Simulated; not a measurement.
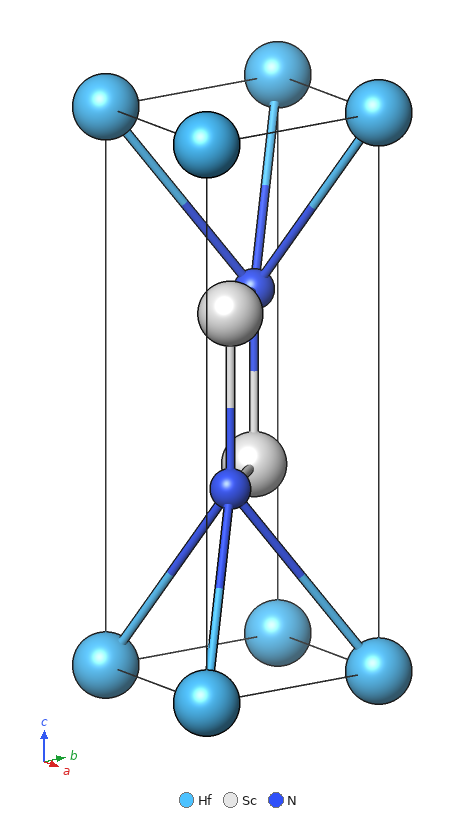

The crystal in a ball-and-stick representation, seen slightly off an axis. The lines enclose the conventional unit cell; boundary atoms appear with their images. Cell: a = 3.58 Å, b = 3.58 Å, c = 7.33 Å, α = 90.00°, β = 90.00°, γ = 120.00°.

It goes back to a structure type filled with these elements by a generator (whether the compound takes this form wasn't checked). Earlier steps of the study may have refined or changed the cell and positions. A calculation with the program used it as input.

### In words:

The formula is HfSc2N2. It belongs to space group P-3m1 (No. 164) and has a primitive hexagonal lattice. Type of structure: CaAl₂Si₂ type. Cell content: 1 Hf, 2 Sc, 2 N, that is 1 formula unit. Every Hf atom has six N at about 3.2 Å as neighbours. About every Sc there are four N at about 2.1 to 2.3 Å. About every N there are four Sc and three Hf (about 2.1 to 2.3 Å to Sc, 3.2 Å to Hf). Not all metal-metal contacts are counted. The bonds build a three-dimensional framework.

Run with an electronic-structure code, DFT PBE, scalar-relativistic, plane waves, PAW and these settings: plane waves up to 420 eV, k-points on a 12×12×6 grid, Gaussian smearing of 0.1 eV, no spin polarisation.

### Classify it as metallic or gapped, with the value.

A metal: bands cross the Fermi level.

### What charge does Bader's analysis assign to each element?

Hf +0.24 e; Sc +1.64 e; N -1.76 e.

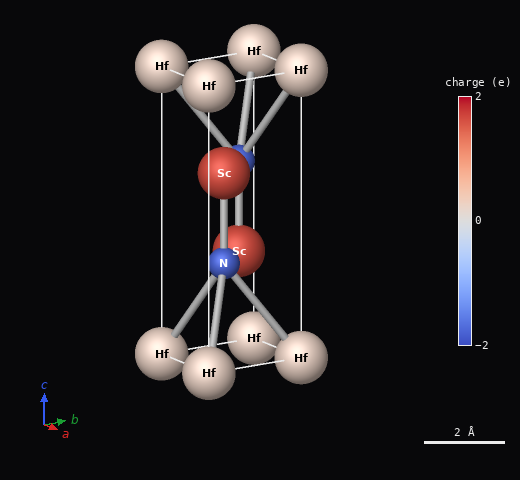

The atoms coloured by those charges. The run's cell of 5 atoms is drawn.

### Do the forces and the stress vanish for this geometry?

Yes. The largest force is 0.01 eV/Å. The pressure is 0.0 GPa, close to zero.

Run time: the PBE single point behind this (5 atoms in its input) took 86 s (wall time) on one thread of Arm Neoverse V2, with a peak memory of 0.65 GiB. Launch command: `dft run input.yaml --threads 1 --pin off --max-ram 2560MiB --backend cpu --events-out ev --progress --plain --runs-dir out`. The host was shared, so the time is rough. The program was a development build.
